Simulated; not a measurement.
# The (110) face of SnP (12-atom slab): surface electronic structure, part 2 of 3

Wanted: the bands by layer, the work function or ionisation potential, and valence spectra of the (110) face of SnP (12-atom slab).

DFT, PBEsol, plane-wave PAW, default files, scalar-relativistic (the session's first sound run).

So far, work function, upper face (eV): step 3 (relaxation) 4.29.

### Step 4. Bands by layer

This is the main run. States are solved along the surface zone's path and weighed by where they lie along the normal, since photoemission sees the top layers.

Input file input.yaml:

```yaml
crystal:
  lattice:
    - [4.0283523617, 0.0, 0.0]
    - [-3.6433160961, 4.0099089546, 0.0]
    - [0.0, 0.0, 26.5446303936]
  atoms:
    - { symbol: P, position: [0.8742256631, 0.4371128316, 0.7537837332] }
    - { symbol: Sn, position: [0.9963707094, 0.9981853547, 0.7507354753] }
    - { symbol: P, position: [0.8584623356, 0.9292311678, 0.6521059788] }
    - { symbol: Sn, position: [0.9821673423, 0.4910836711, 0.6550404195] }
    - { symbol: P, position: [0.856, 0.428, 0.551025877] }
    - { symbol: Sn, position: [1.0, 1.0, 0.551025877] }
    - { symbol: P, position: [0.856, 0.928, 0.448974123] }
    - { symbol: Sn, position: [1.0, 0.5, 0.448974123] }
    - { symbol: P, position: [0.8584623356, 0.4292311678, 0.3478940212] }
    - { symbol: Sn, position: [0.9821673423, 0.9910836711, 0.3449595805] }
    - { symbol: P, position: [0.8742256631, 0.9371128316, 0.2462162668] }
    - { symbol: Sn, position: [0.9963707094, 0.4981853547, 0.2492645247] }
kpoints:
  mp_grid: { grid: [10, 10, 1] }
scf:
  occupations: { method: fermi_dirac, width: 0.02 }
  n_extra_bands: 15
hamiltonian:
  xc: pbesol
  pseudopotentials: { kind: paw }
output:
  forces: true
  write_potential: true
  volumetric_format: []
  dos:
    projected: true
    de: 0.05
    e_range: [-30, 12]
    method: { smearing: { sigma: 0.12, scheme: gaussian } }
  eigenstates:
    kpoints:
      - [0.5, 0.0, 0.0]
      - [0.4375, 0.0, 0.0]
      - [0.375, 0.0, 0.0]
      - [0.3125, 0.0, 0.0]
      - [0.25, 0.0, 0.0]
      - [0.1875, 0.0, 0.0]
      # [... 20 more points ...]
      - [0.07142857, 0.07142857, 0.0]
      - [0.03571429, 0.03571429, 0.0]
    e_range: [-8.0, 6.0]
    unfold:
      supercell_matrix: [[1, 0, 0], [0, 1, 0], [0, 0, 1]]
      layers:
        axis: 3
        edges: [0.095527, 0.298579, 0.450628, 0.549372, 0.704412, 0.904472]
```

Command:

```bash
> dft run input.yaml --threads 4 --pin off --max-ram 14336MiB --backend cpu --events-out ev --progress --plain --runs-dir out
```

Numbers of over 12 decimals in the logs are rounded to 6 here.

Log:

```text
[...]
Crystal: 12 atoms, lattice volume = 428.784 Å³
Basis set: ecut = 420 eV, 8369 PW (Γ), exchange–correlation on 54×80×360 points (8 copies of the dense FFT grid, shifted against one another)
Bands: 72, of which v1, the nominal top of the filled ones, is band 57 counted from 1 (56 counted from 0)
Symmetry: 4 space group operations
[...]
k-points: 31 of 100 (time reversal used)
[...]
SCF iter   1: F=—  HF=-40138.476565 eV  |F-HF|=—  |Δ(HF+E_count)|=         —  Δρ=3.56e-3  dr2=9.69e-2  ethr=1.77e-3  ⟨swp⟩=10.2  Hψ=11830  notcnv=0  defer=48
[...]
SCF iter   8: F=-40138.441396 eV  HF=-40138.441396 eV  |F-HF|=1.37e-9  |Δ(HF+E_count)|=   2.92e-8  Δρ=1.68e-6  dr2=1.84e-8  ethr=8.77e-11  ⟨swp⟩=21.5  Hψ=21552  notcnv=0
SCF 1 converged in 8 iterations: F = -40138.441396 eV  dr2 = 1.84e-8
[...]
SCF converged after 8 iterations
Free energy (F): -40138.441396 eV
[...]
Internal energy: -40138.435858 eV  (E = F + TS)
E sigma→0 (E₀):  -40138.438627 eV
Entropy (-TS):   -0.005539 eV (-0.462 meV/atom)
Fermi energy:    4.420350 eV
[...]
--- Forces (eV/Å), atoms counted from 1 ---
  atom   1  P      0.02630816     0.02390302     0.09167531
  atom   2  Sn    -0.03016246    -0.02740495    -0.05282022
  atom   3  P     -0.00369538    -0.00335754     0.01321681
  atom   4  Sn     0.01898710     0.01725127    -0.04672407
  atom   5  P      0.24320534     0.22097108    -0.13236957
  atom   6  Sn    -0.25464484    -0.23136477    -0.14443605
  atom   7  P      0.24320534     0.22097108     0.13236957
  atom   8  Sn    -0.25464484    -0.23136477     0.14443605
  atom   9  P     -0.00369538    -0.00335754    -0.01321681
  atom  10  Sn     0.01898710     0.01725127     0.04672407
  atom  11  P      0.02630816     0.02390302    -0.09167531
  atom  12  Sn    -0.03016246    -0.02740495     0.05282022
  max |Σ_I F_I| component: 4.17e-6 eV/Å
--- Band table (eV; the first three rows and the last of 31) ---
  k-point 0: bands = [... 53 lower, 2.8528, 2.9127, 3.0854, 3.3856, 3.7728, 4.5692, 5.1734, 6.3085, ... 11 higher]
  k-point 1: bands = [... 53 lower, 2.9390, 3.0951, 3.1871, 3.8337, 3.8344, 4.6760, 5.1473, 6.6480, ... 11 higher]
  k-point 2: bands = [... 53 lower, 3.0323, 3.1435, 3.3290, 4.1941, 4.5085, 4.9841, 5.1726, 6.6240, ... 11 higher]
  k-point 30: bands = [... 53 lower, 1.2472, 1.2568, 2.0531, 2.6311, 3.5312, 4.4287, 5.1244, 6.5927, ... 11 higher]
```

Wall time 78 s (4 threads of Arm Neoverse V1, shared host); peak memory 1.6 GiB.

Numbers from this step:

| Item | Value |
| --- | --- |
| free energy | -40138.4414 eV |
| energy at zero smearing | -40138.4386 eV |
| smearing term TS | 0.005539 eV |
| Fermi energy | 4.420 eV |
| zero of energy | Fermi level |
| share of occupied states in no projected shell | 0.0042 of the occupied states in the window |
| DOS at the Fermi level | 4.599 states/eV/cell |
| work function, upper face | 4.244 eV |
| work function, lower face | 4.244 eV |

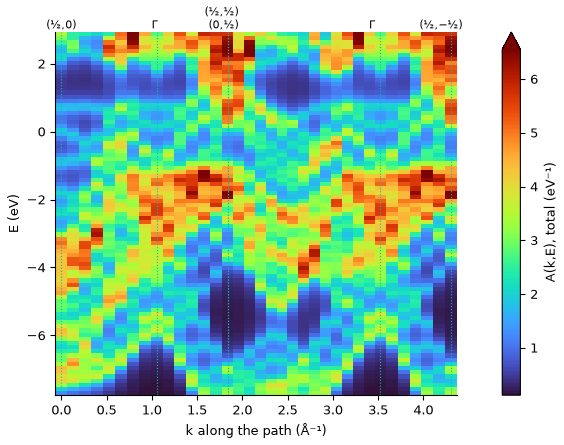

A(k,E), total over k along the path and E. Zero: Fermi level.

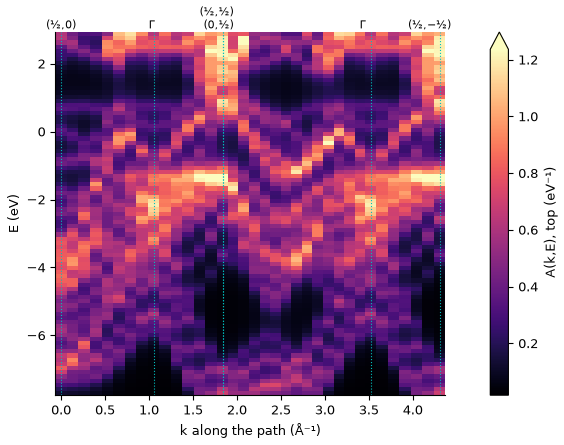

A(k,E), top over k along the path and E. Zero: Fermi level.

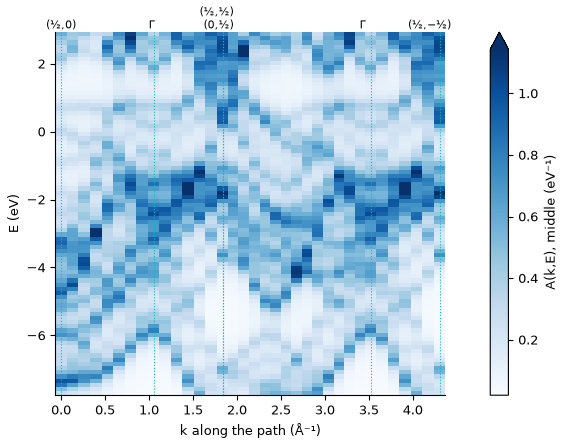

A(k,E), middle over k along the path and E. Zero: Fermi level.

Peaks of A(k,E) at the labelled points: for each region the eleven nearest the zero at most, each over 6 % of that point's highest, and the highest may be left out; weight and spread sum the levels within three half widths or 0.3 eV, so near peaks share levels. Peaks of the spectral function, the first 40 of 152 rows:

```tsv
point	weight on	E (eV)	A (1/eV)	weight near the peak	rms spread of levels (eV)
(½,0)	total	-4	4.33	5	0.315
(½,0)	total	-3.78	4.313	5	0.307
(½,0)	total	-3.22	5.147	5	0.238
(½,0)	total	-2.36	2.265	2	0.289
(½,0)	total	-1.8	2.094	2	0.289
(½,0)	total	-0.88	1.923	1	0
(½,0)	total	0.02	1.932	1	0
(½,0)	total	0.7	1.898	1	0
(½,0)	total	2.18	2.159	2	0.261
(½,0)	top	-4.22	0.862	1.058	0.334
(½,0)	top	-3.76	0.831	1.245	0.388
(½,0)	top	-3.22	0.812	0.878	0.252
(½,0)	top	-2.36	0.449	0.408	0.289
(½,0)	top	-1.8	0.417	0.408	0.289
(½,0)	top	-0.88	0.429	0.231	0
(½,0)	top	0	0.355	0.182	0
(½,0)	top	0.7	0.356	0.189	0
(½,0)	top	2.74	0.63	0.821	0.301
(½,0)	middle	-4.72	0.948	0.955	0.309
(½,0)	middle	-3.22	0.927	0.819	0.201
(½,0)	middle	-2.38	0.326	0.262	0.288
(½,0)	middle	-1.8	0.271	0.262	0.288
(½,0)	middle	-0.88	0.26	0.132	0
(½,0)	middle	0.02	0.316	0.167	0
(½,0)	middle	0.7	0.294	0.153	0
(½,0)	middle	2.18	0.463	0.361	0.248
Γ	total	-3.7	3.726	6	0.405
Γ	total	-3.16	5.563	5	0.28
Γ	total	-2.36	5.672	6	0.281
Γ	total	-1.52	5.218	6	0.356
Γ	total	-0.68	2.621	2	0.194
Γ	total	0.14	2.154	1	0
Γ	total	0.74	2.077	2	0.302
Γ	total	1.94	2.609	3	0.249
Γ	total	2.56	3.717	4	0.305
Γ	top	-5.36	0.61	0.485	0.229
Γ	top	-4.42	0.564	0.447	0.197
Γ	top	-3.18	0.965	0.802	0.253
Γ	top	-2.12	1.204	1.207	0.263
Γ	top	-1.38	0.919	0.934	0.311
```

The DOS has structure finer than the step of the table below, so its rows give means over 2.5 eV, whole bins alone (the curve runs from -23.4 to 2.58 eV). Peaks (eV: height): total -21.43: 209; P 3p -3.23: 4.56, -2.62: 5.34, -1.82: 5.88, 0.68: 3.08; Sn 5p -10.43: 1.87, -3.23: 2.58, 0.68: 2.03, 2.48: 5.32; Sn 5s -7.53: 3.36, -6.92: 2.84, -6.22: 1.85, 0.68: 1.44; P 3s -10.43: 4.95, -10.12: 4.84, -6.22: 0.977, 2.38: 0.830.

DOS against E, zero at the Fermi level; means over each step; values in states/eV/cell:

```tsv
E (eV)	total	P 3p	Sn 5p	Sn 5s	P 3s	Sn 4d
-20.0	1.35	0.00172	2.8e-4	2.5e-5	5.2e-4	1.35
-17.5	0	0	0	0	0	0
-15.0	0	0	0	0	0	0
-12.5	1.60	0.0881	0.341	0.422	0.745	0.00249
-10.0	3.20	0.0930	0.721	0.333	2.02	0.0181
-7.5	3.55	1.17	0.240	1.73	0.389	0.00685
-5.0	3.74	1.70	1.09	0.558	0.354	0.00757
-2.5	7.36	4.61	2.08	0.342	0.229	0.0212
0.0	4.37	1.97	1.27	0.754	0.223	0.00870
```

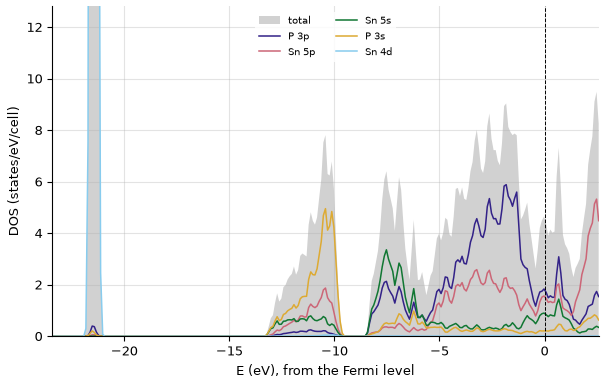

DOS against E. The peaks of deep states run off the scale.

Simulated valence spectra by photon energy, shown to 13 eV, since a deeper line would dwarf them at some energies; the 100 % can be that line's tail at the edge; this run's widths, added to any smearing of the DOS itself: Gaussian 0.3 eV, Lorentzian 0.05 eV. The intensity by binding energy, zero at the Fermi level; values in % of the maximum within 13 eV:

```tsv
binding energy (eV)	21.2 eV	100 eV	400 eV	1486.7 eV	5414.7 eV
-1	0.420	0.421	0.363	0.294	0.285
0	27.5	22.2	18.7	16.4	20.3
1	54.9	52.9	39.3	27.2	29.5
2	93.6	92.1	64.2	38.5	34.3
3	79.8	65.4	50.9	35.4	33.8
4	64.0	49.5	40.7	31.8	33.4
5	34.9	31.3	28.9	26.0	30.3
6	14.3	28.4	27.8	27.8	37.4
7	25.0	50.6	50.7	53.3	79.8
8	12.6	22.6	25.0	28.3	46.6
9	0.452	1.06	1.16	1.20	1.29
10	25.4	71.9	72.8	72.3	70.3
11	21.2	40.5	49.2	58.0	65.9
12	-	20.8	25.9	31.2	38.7
```

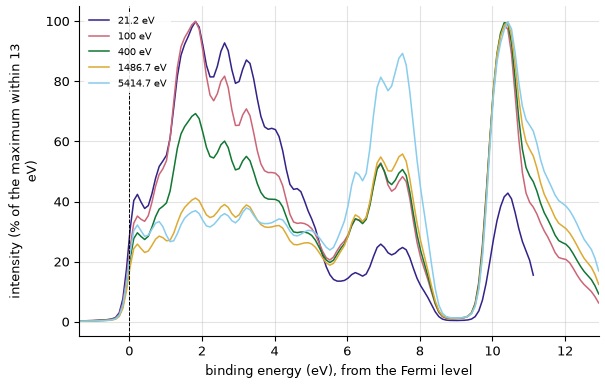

Intensity, plotted against binding energy.

Maxima picked by a test of local sharpness, so broad peaks and shoulders can be missing; peaks within 0.45 eV of a curve's cut are left out. Valence peaks, by row, the first 40 of 51 rows:

```tsv
photon energy (eV)	binding energy (eV)	height (% of the maximum within 13 eV)	main shell	its share (%)
21.2	10.4	42.86	Sn 5p	70.81
21.2	7.55	24.78	P 3p	72.8
21.2	6.9	25.88	P 3p	65.74
21.2	6.25	16.38	P 3p	62.49
21.2	3.95	64.42	Sn 5p	53.55
21.2	3.25	87.4	Sn 5p	50.06
21.2	2.65	92.86	P 3p	54.13
21.2	1.85	100	P 3p	60.07
21.2	0.2	42.7	Sn 5p	58.9
100	21.4	4183	Sn 4d	99.88
100	10.35	99.07	P 3s	91.53
100	7.55	48.38	P 3p	49.9
100	6.9	53.12	P 3p	46.76
100	6.25	34.38	P 3p	42.54
100	3.2	70.83	P 3p	87.59
100	2.6	81.92	P 3p	90.3
100	1.8	100	P 3p	90.85
100	0.2	35.2	P 3p	75.42
400	21.4	7578	Sn 4d	99.95
400	10.35	100	P 3s	84.14
400	7.5	50.69	Sn 5s	48.91
400	6.9	52.74	Sn 5s	44.19
400	6.25	34.5	Sn 5s	35.79
400	3.25	55.06	P 3p	66.73
400	2.6	60.2	P 3p	71.46
400	1.8	69.29	P 3p	73.8
400	0.2	29.69	P 3p	48.87
1487	21.45	8072	Sn 4d	99.97
1487	10.4	100	P 3s	76.1
1487	7.5	55.95	Sn 5s	71.37
1487	6.9	54.95	Sn 5s	63.21
1487	6.25	35.81	Sn 5s	52.86
1487	4.9	26.34	Sn 5p	35.33
1487	4.1	32.08	Sn 5p	44.09
1487	3.25	38.97	Sn 5p	46.01
1487	2.65	39.02	Sn 5p	44.43
1487	1.85	41.18	Sn 5p	38.17
1487	0.85	28.57	Sn 5p	33.8
1487	0.2	25.99	Sn 5s	36.06
5415	21.45	2861	Sn 4d	99.92
```

The planar mean, electrostatic potential oscillates, so the rows of the table below give means over windows of 2.73 Å about each position, cut where the curve ends. Its maxima inside the range that stand out by 2 % of the span (Å: eV): 7.8: 0.968, 10.6: 1.56, 13.3: 1.53, 15.9: 1.56, 18.7: 0.968. Its minima: 6.5: -8.50, 9.3: -8.68, 11.9: -8.49, 14.6: -8.49, 17.3: -8.68, 20.1: -8.50.

From the Fermi level. Planar mean, electrostatic potential against z; means over each step:

```tsv
z (Å)	planar mean, electrostatic potential (eV)
1.36	4.24
4.09	3.89
6.82	-3.84
9.55	-3.84
12.28	-3.86
15.01	-3.82
17.74	-4.08
20.47	-3.01
23.20	4.20
25.93	4.24
```

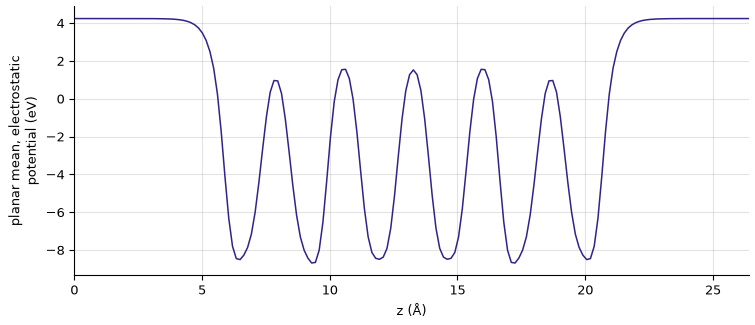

Planar mean, electrostatic potential, plotted against z.

The intensity has structure finer than the step of the table below, so its rows give means over 2.5 eV, whole bins alone (the curve runs from -23.4 to 1.38 eV). Peaks (eV: height): P K-beta -2.02: 100.0; P K-beta, E along x -2.02: 101; P K-beta, E along y -2.02: 98.7; P K-beta, E along z -1.93: 101; P L2,3 -10.43: 99.8, -6.72: 17.2.

Shapes are the site's partial DOS without matrix elements, which overweights lines from ligand s bands. The intensity by emission energy less the core level's binding energy, zero at the Fermi level; means over each step; values in % of the unpolarised maximum:

```tsv
emission energy less the core level's binding energy (eV)	P K-beta	P K-beta, E along x	P K-beta, E along y	P K-beta, E along z	P L2,3
-20.0	0.510	0.512	0.515	0.504	0.162
-17.5	0.266	0.266	0.267	0.264	0.0279
-15.0	0.449	0.446	0.448	0.450	0.116
-12.5	2.55	2.49	2.51	2.66	21.5
-10.0	4.25	4.19	4.25	4.30	52.9
-7.5	25.0	25.5	25.9	23.8	10.6
-5.0	41.4	41.7	42.2	40.1	9.53
-2.5	90.5	91.1	89.6	90.7	6.12
0.0	30.4	29.7	28.9	32.0	2.31
```

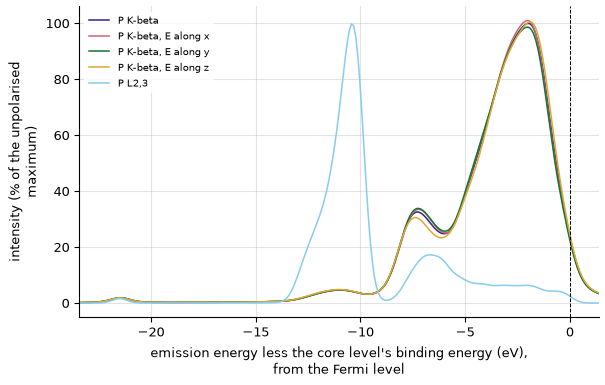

Intensity against emission energy less the core level's binding energy.

Sums over each group's atoms; left-over states aren't shared out by site. Site centres, by row:

```tsv
group	element	shell	occupied states	centre of occupied part (eV)	centre up to the window's top (eV)
layer 1	P	3s	1.636	-9.106	-8.233
layer 1	P	3p	3.632	-3.277	-2.552
layer 1	Sn	5s	1.605	-6.582	-5.791
layer 1	Sn	5p	2.055	-4.344	-2.101
layer 1	Sn	4d	9.993	-21.34	-21.34
layer 2	P	3s	1.572	-9.454	-8.093
layer 2	P	3p	3.702	-3.749	-3.169
layer 2	Sn	5s	1.513	-6.946	-5.707
layer 2	Sn	5p	2.134	-5.011	-3.099
layer 2	Sn	4d	9.993	-21.46	-21.45
layer 3	P	3s	1.593	-9.363	-8.249
layer 3	P	3p	3.663	-3.688	-3.021
layer 3	Sn	5s	1.515	-6.931	-5.78
layer 3	Sn	5p	2.147	-4.939	-3.046
layer 3	Sn	4d	9.993	-21.43	-21.42
other layers	P	3s	4.802	-9.305	-8.191
other layers	P	3p	11	-3.572	-2.909
other layers	Sn	5s	4.633	-6.815	-5.759
other layers	Sn	5p	6.336	-4.77	-2.728
other layers	Sn	4d	29.98	-21.41	-21.4
```

The spectra weight each projected shell by its atomic cross section (Dirac–Hartree–Slater) and angular factor, for linear light with the analyser at 10° from the polarisation. Broadening, on top of any smearing of the DOS itself: a Gaussian of 0.3 eV and a Lorentzian of 0.05 eV plus 0 times the binding energy (full widths), Fermi edge at 77 K. Each atom is damped by exp[−depth/(λ cos θ)], θ = 75° from the normal, λ from the universal curve. Curves are cut 10 eV under the photon energy, above any shell that the free atom's threshold puts out of reach, or at the lower edge of the window: 11.2 eV at 21.2 eV, 23.4 eV at 100 eV, 23.4 eV at 400 eV, 23.4 eV at 1486.7 eV and 23.4 eV at 5414.7 eV. Dipole terms alone, which is rough above 3 keV; no background, satellites or final-state effects.

How the area divides among the shells (%):

```tsv
shell	21.2 eV	100 eV	400 eV	1486.7 eV	5414.7 eV
P 3s	3.8	6.7	4.1	3.8	8.0
P 3p	49.2	13.1	4.7	1.3	0.6
Sn 5s	0.0	2.0	2.0	3.0	13.2
Sn 5p	46.9	0.3	1.2	2.2	6.2
Sn 4d	0.0	77.8	88.0	89.7	72.0
```

Regions along c: top from 18.7 to 24.0 Å, middle from 12.0 to 14.6 Å. The middle region lies between layers and holds no atom.

States with weight above 0.08 nearest the zero at (½,0) of the zone, within the window kept, -8.0 to 2.9 eV (levels that the program groups as degenerate share a row):

```tsv
E (eV)	weight, total	weight, top	weight, middle
-3.35	1.00	0.11	0.20
-3.17	1.00	0.21	0.15
-3.16	1.00	0.11	0.22
-2.37	1.00	0.21	0.14
-1.79	1.00	0.20	0.12
-0.89	1.00	0.23	0.13
0.01	1.00	0.18	0.17
0.70	1.00	0.19	0.15
2.17	1.00	0.09	0.24
2.69	1.00	0.27	0.12
```

States with weight above 0.08 nearest the zero at Γ of the zone, within the window kept, -8.0 to 2.9 eV (levels that the program groups as degenerate share a row):

```tsv
E (eV)	weight, total	weight, top	weight, middle
-2.10	1.00	0.29	0.10
-1.94	1.00	0.23	0.06
-1.57	1.00	0.10	0.21
-1.51	1.00	0.13	0.22
-1.33	1.00	0.30	0.04
-1.03	1.00	0.17	0.11
-0.65	1.00	0.19	0.14
0.15	1.00	0.16	0.18
0.75	1.00	0.17	0.19
1.89	1.00	0.03	0.31
```

States with weight above 0.08 nearest the zero at (0,½) of the zone, within the window kept, -8.0 to 2.9 eV (levels that the program groups as degenerate share a row):

```tsv
E (eV)	weight, total	weight, top	weight, middle
-1.93	2.00	0.13	0.18
-1.79	2.00	0.11	0.59
-1.42	2.00	0.85	0.06
-1.07	2.00	0.29	0.33
0.29	2.00	0.15	0.43
0.59	2.00	0.31	0.36
0.88	2.00	0.54	0.20
1.48	2.00	0.41	0.28
1.82	2.00	0.43	0.23
2.20	2.00	0.40	0.25
```

States with weight above 0.08 nearest the zero at (½,½) of the zone, within the window kept, -8.0 to 2.9 eV (levels that the program groups as degenerate share a row):

```tsv
E (eV)	weight, total	weight, top	weight, middle
-1.93	2.00	0.13	0.18
-1.79	2.00	0.11	0.59
-1.42	2.00	0.85	0.06
-1.07	2.00	0.29	0.33
0.29	2.00	0.15	0.43
0.59	2.00	0.31	0.36
0.88	2.00	0.54	0.20
1.48	2.00	0.41	0.28
1.82	2.00	0.43	0.23
2.20	2.00	0.40	0.25
```

The largest force component on a free atom is 0.092 eV/Å, so the geometry isn't quite at rest for these settings. The work function differs by 0.05 eV from that of the relaxation's coarser mesh, a measure of the mesh error. At the Fermi level the DOS is 4.60 states/eV a cell, and on the broadened curves P 3p holds 39 % of the total there.

(Part 2 of 3 ends here.)

[Logs are printed without paths, hosts, clocks, repeated set-up lines and the standing remarks that a program may print on its own settings, such as how far it seeks lower states.]

[Hosts, paths, dates, database ids (printed as entryN), source tags and the programs' standing remarks are cut or masked in the printed files.]

[Maps of the electrostatic potential energy from the program leave out the sawtooth potential of an applied field or a dipole correction, so their vacuum need not be flat; work functions include it.]
